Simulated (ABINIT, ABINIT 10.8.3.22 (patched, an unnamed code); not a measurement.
# Quasiparticle gap of BaTe (Fm-3m) in ABINIT

Wanted: ground state, empty states, screening and self-energy for BaTe (Fm-3m).

Main program and level: ABINIT 10.8.3.22 (patched build); PBE and many-body steps on it, plane waves.

The database entry behind the starting cell differs from later determinations by our own check (about 0.2 % short), so it need not match the best structure at ambient conditions.

## (1) Set-up

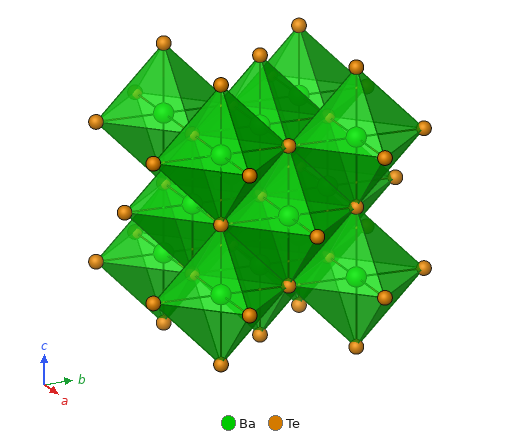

The cell as given, from a free direction (barium green, tellurium orange). This picture shows the conventional cell, with its axes. Some periodic images of atoms are drawn too.

The cell and positions come from the Crystallography Open Database and are kept as given unless a step says otherwise. Spin-orbit coupling is left out unless a step names it.

## (2) Ground state

This step: ABINIT 10.8.3.22 (patched build); DFT, PBE, plane waves, norm-conserving pseudopotentials.

The ground-state density comes first.

run.abi reads:

```
acell 3*1.0 Angstrom
rprim 
  -0.000000000000 3.493000000000 3.493000000000
  3.493000000000 -0.000000000000 3.493000000000
  3.493000000000 3.493000000000 -0.000000000000
ntypat 2
znucl 56 52
natom 2
typat 1 2
xred 
  0.000000000000 0.000000000000 0.000000000000
  0.500000000000 0.500000000000 0.500000000000
pp_dirpath "pseudos"
pseudos "Ba.upf, Te.upf"
ecut 34
ngkpt 6 6 6
nshiftk 1
shiftk 0 0 0
kptopt 1
chksymbreak 0
nband 18
occopt 1
tolvrs 1e-10
nstep 60
prtwf 0
optforces 0
optstress 0
indata_prefix "in"
outdata_prefix "out"
tmpdata_prefix "tmp"
```

Run with:

```bash
> abinit run.abi > log
```

Numbers of over 12 decimals in the logs are rounded to 6 here.

The log of the run:

```text
.Version 10.8.3.22 of ABINIT. v10.8.2 released Aug 2026.

 Symmetries : space group Fm -3 m (#225); Bravais cF (face-center cubic)
================================================================================
 Values of the parameters that define the memory need of the present run
     intxc =       0    ionmov =       0      iscf =       7    lmnmax =       6
     lnmax =       6     mgfft =      50  mpssoang =       3    mqgrid =    3001
     natom =       2  nloc_mem =       1    nspden =       1   nspinor =       1
    nsppol =       1      nsym =      48    n1xccc =    2501    ntypat =       2
    occopt =       1   xclevel =       2
-    mband =          18        mffmem =           1         mkmem =          16
       mpw =        5472          nfft =      125000          nkpt =          16
================================================================================
  Rough estimation (10% accuracy) of disk space for files :
================================================================================

--------------------------------------------------------------------------------
------------- Echo of variables that govern the present computation ------------
--------------------------------------------------------------------------------
 -outvars: echo values of preprocessed input variables --------
            acell      1.8897261259E+00  1.8897261259E+00  1.8897261259E+00 Bohr

      chksymbreak           0
             ecut      3.40000000E+01 Hartree
-          fftalg         112

              ixc     -101130
              kpt      0.00000000E+00  0.00000000E+00  0.00000000E+00
                       1.66666667E-01  0.00000000E+00  0.00000000E+00
                       3.33333333E-01  0.00000000E+00  0.00000000E+00
                       5.00000000E-01  0.00000000E+00  0.00000000E+00
                       1.66666667E-01  1.66666667E-01  0.00000000E+00
                       3.33333333E-01  1.66666667E-01  0.00000000E+00
                       5.00000000E-01  1.66666667E-01  0.00000000E+00
                      -3.33333333E-01  1.66666667E-01  0.00000000E+00
                      -1.66666667E-01  1.66666667E-01  0.00000000E+00
   [... 5 further rows ...]
                      -3.33333333E-01  3.33333333E-01  1.66666667E-01
                      -3.33333333E-01  5.00000000E-01  1.66666667E-01
         kptrlatt        6    0    0      0    6    0      0    0    6
          kptrlen      5.60097586E+01
P           mkmem          16
            natom           2
            nband          18
            ngfft          50      50      50
             nkpt          16
            nstep          60
             nsym          48
           ntypat           2
              occ      2.000000  2.000000  2.000000  2.000000  2.000000  2.000000
                       2.000000  2.000000  2.000000  2.000000  2.000000  2.000000
                       2.000000  0.000000  0.000000  0.000000  0.000000  0.000000
        optforces           0
        optstress           0
            prtwf           0
            rprim     -0.0000000000E+00  3.4930000000E+00  3.4930000000E+00
[...]
spgroup         225

           tolvrs      1.00000000E-10

             xred      0.0000000000E+00  0.0000000000E+00  0.0000000000E+00
[...]
znucl       56.00000   52.00000

================================================================================

 chkinp: Checking input parameters for consistency.

================================================================================
== DATASET  1 ==================================================================
-   mpi_nproc: 1, omp_nthreads: -1 (-1 if OMP is not activated)

--- !DatasetInfo
iteration_state: {dtset: 1, }
dimensions: {natom: 2, nkpt: 16, mband: 18, nsppol: 1, nspinor: 1, nspden: 1, mpw: 5472, }
cutoff_energies: {ecut:  34.0, pawecutdg:  -1.0, }
electrons: {nelect:   2.60000000E+01, charge:   0.00000000E+00, occopt:   1.00000000E+00, tsmear:   1.00000000E-02, }

 Real(R)+Recip(G) space primitive vectors, cartesian coordinates (Bohr,Bohr^-1):
 R(1)=  0.0000000  6.6008134  6.6008134  G(1)= -0.0757482  0.0757482  0.0757482
 R(2)=  6.6008134  0.0000000  6.6008134  G(2)=  0.0757482 -0.0757482  0.0757482
 R(3)=  6.6008134  6.6008134  0.0000000  G(3)=  0.0757482  0.0757482 -0.0757482
 Unit cell volume ucvol=  5.7520461E+02 bohr^3
 Angles (23,13,12)=  6.00000000E+01  6.00000000E+01  6.00000000E+01 degrees

 getcut: wavevector=  0.0000  0.0000  0.0000  ngfft=  50  50  50
         ecut(hartree)=     34.000   => boxcut(ratio)=   2.04139

--- Pseudopotential description ------------------------------------------------
- Ba Generated using ONCVPSP code by D. R. Hamann
- 56.00000  10.00000  171031                  znucl, zion, pspdat
12 -101130 2 -1 1958                          pspcod,pspxc,lmax,lloc,mmax
     nproj     2     2     2
  pspatm : epsatm=   26.75150155
         --- l  ekb(1:nproj) -->
[...]
pspatm: atomic psp has been read  and splines computed

- Te Generated using ONCVPSP code by D. R. Hamann
- 52.00000  16.00000  171031                  znucl, zion, pspdat
12 -101130 2 -1 1294                          pspcod,pspxc,lmax,lloc,mmax
     nproj     2     2     2
  pspatm : epsatm=   36.72599971
         --- l  ekb(1:nproj) -->
[...]
2   -5.988876   -1.858037
 pspatm: atomic psp has been read  and splines computed

   1.65041503E+03                                ecore*ucvol(ha*bohr**3)
--------------------------------------------------------------------------------

_setup2: Arith. and geom. avg. npw (full set) are    5446.310    5446.290

================================================================================

--- !BeginCycle
iteration_state: {dtset: 1, }
solver: {iscf: 7, nstep: 60, nline: 4, wfoptalg: 0, }
tolerances: {tolvrs: 1.00E-10, }

     iter   Etot(hartree)      deltaE(h)  residm     vres2
 ETOT  1  -132.97087264601    -1.330E+02 7.072E-01 5.501E+01
 ETOT  2  -133.08011765568    -1.092E-01 4.612E-03 3.914E+00
 ETOT  3  -133.08074402049    -6.264E-04 4.255E-04 1.136E-01
 ETOT  4  -133.08074975497    -5.734E-06 4.372E-04 1.364E-02
 ETOT  5  -133.08075025555    -5.006E-07 3.298E-04 1.105E-03
 ETOT  6  -133.08075030387    -4.832E-08 2.112E-04 3.496E-05
 ETOT  7  -133.08075030570    -1.837E-09 2.023E-04 5.820E-07
 ETOT  8  -133.08075030581    -1.115E-10 1.169E-04 2.521E-08
 ETOT  9  -133.08075030581     1.762E-12 1.058E-04 2.196E-10
 ETOT 10  -133.08075030581     4.036E-12 5.779E-05 2.127E-12

 At SCF step   10       vres2   =  2.13E-12 < tolvrs=  1.00E-10 =>converged.

--- !ResultsGS
iteration_state: {dtset: 1, }
comment   : Summary of ground state results
lattice_vectors:
- [ -0.0000000,   6.6008134,   6.6008134, ]
- [  6.6008134,  -0.0000000,   6.6008134, ]
- [  6.6008134,   6.6008134,  -0.0000000, ]
lattice_lengths: [   9.33496,    9.33496,    9.33496, ]
lattice_angles: [ 60.000,  60.000,  60.000, ] # degrees, (23, 13, 12)
lattice_volume:   5.7520461E+02
convergence: {deltae:  4.036E-12, res2:  2.127E-12, residm:  5.779E-05, diffor:  0.000E+00, }
etotal    :  -1.33080750E+02
entropy   :   0.00000000E+00
fermie    :   1.33616166E-01
cartesian_stress_tensor: null
pressure_GPa: null
xred      :
- [  0.0000E+00,   0.0000E+00,   0.0000E+00, Ba]
- [  5.0000E-01,   5.0000E-01,   5.0000E-01, Te]
cartesian_forces: null
force_length_stats: {min: null, max: null, mean: null, }

 Integrated electronic density in atomic spheres:
 ------------------------------------------------
 Atom  Sphere_radius  Integrated_density
    1        2.00000          5.18771029
    2        2.00000         11.93049629
================================================================================

 ----iterations are completed or convergence reached----

 Mean square residual over all n,k,spin=   24.467E-08; max=  57.793E-06
 reduced coordinates (array xred) for    2 atoms
       0.000000000000      0.000000000000      0.000000000000
       0.500000000000      0.500000000000      0.500000000000
 rms dE/dt=  0.0000E+00; max dE/dt=  0.0000E+00; dE/dt below (all hartree)
    1       0.000000000000      0.000000000000      0.000000000000
    2       0.000000000000      0.000000000000      0.000000000000

 cartesian coordinates (angstrom) at end:
    1      0.000000     0.000000     0.000000
    2      3.493000     3.493000     3.493000
 length scales=  1.889726125908  1.889726125908  1.889726125908 bohr
              =  1.000000000000  1.000000000000  1.000000000000 angstroms
 prteigrs : about to open file out_EIG
 Fermi (or HOMO) energy (hartree) =   0.13362   Average Vxc (hartree)=  -0.31650
 Eigenvalues (hartree) for nkpt=  16  k points:
 kpt#   1, nband= 18, wtk=  0.00463, kpt=  0.0000  0.0000  0.0000 (reduced coord)
  -1.15237   -1.15237   -1.15202   -1.15202   -1.15202   -0.85830   -0.31210   -0.31210
  -0.31210   -0.21706    0.13362    0.13362    0.13362    0.24209    0.24232    0.24232
   0.24232    0.26525
 prteigrs : prtvol=0 or 1, do not print more k-points.

--- !EnergyTerms
iteration_state     : {dtset: 1, }
comment             : Components of total free energy in Hartree
kinetic             :  6.34345605591481E+01
hartree             :  3.49334269129719E+01
xc                  : -3.13434057337857E+01
Ewald energy        : -7.50258079633520E+01
psp_core            :  2.86926602702959E+00
local_psp           : -1.01971350045415E+02
non_local_psp       : -2.59774400624060E+01
total_energy        : -1.33080750305809E+02
total_energy_eV     : -3.62131169847632E+03
band_energy         : -1.49672873647019E+01

== END DATASET(S) ==============================================================
================================================================================

 -outvars: echo values of variables after computation  --------
           etotal     -1.3308075031E+02
            nband          18
             nkpt          16
          spgroup         225
 [... the other variables as echoed above ...]

 Calculation completed.
```

Run time: 51 s. Hardware: 1 MPI rank of Arm Neoverse V1, shared host; peak memory 0.11 GiB.

Numbers from this step:

```yaml
total_energy: -3621.3117 eV
gap: 1.541 eV
k_of_the_valence_top: 0, 0, 0
k_of_the_conduction_bottom: 0.5, 0.5, 0
least_direct_gap: 1.914 eV
```

The gap is indirect, with the least direct gap 0.37 eV higher.

[end of part 1 of 3]

[Paths, hosts, dates, memory and timing lines, banners, echoed tables and standing remarks are left out of the program output.]

[Logs are printed without paths, hosts, clocks, repeated set-up lines and the standing remarks that a program may print on its own settings, such as how far it seeks lower states.]

[Runs of the session that timed out or met a known fault of the program may be left out.]

[Hosts, paths, dates, database ids (printed as entryN), source tags and the programs' standing remarks are cut or masked in the printed files.]

[G0W0 gaps are taken among the corrected bands and points alone; a level outside them can change the order at an edge.]

[Where the unnamed code stands beside ABINIT at settings called matched, ABINIT's density can come from a denser mesh and the files from another edition; pairs whose starting gaps differed by over 0.03 eV were left out, so agreement reads better than it is.]
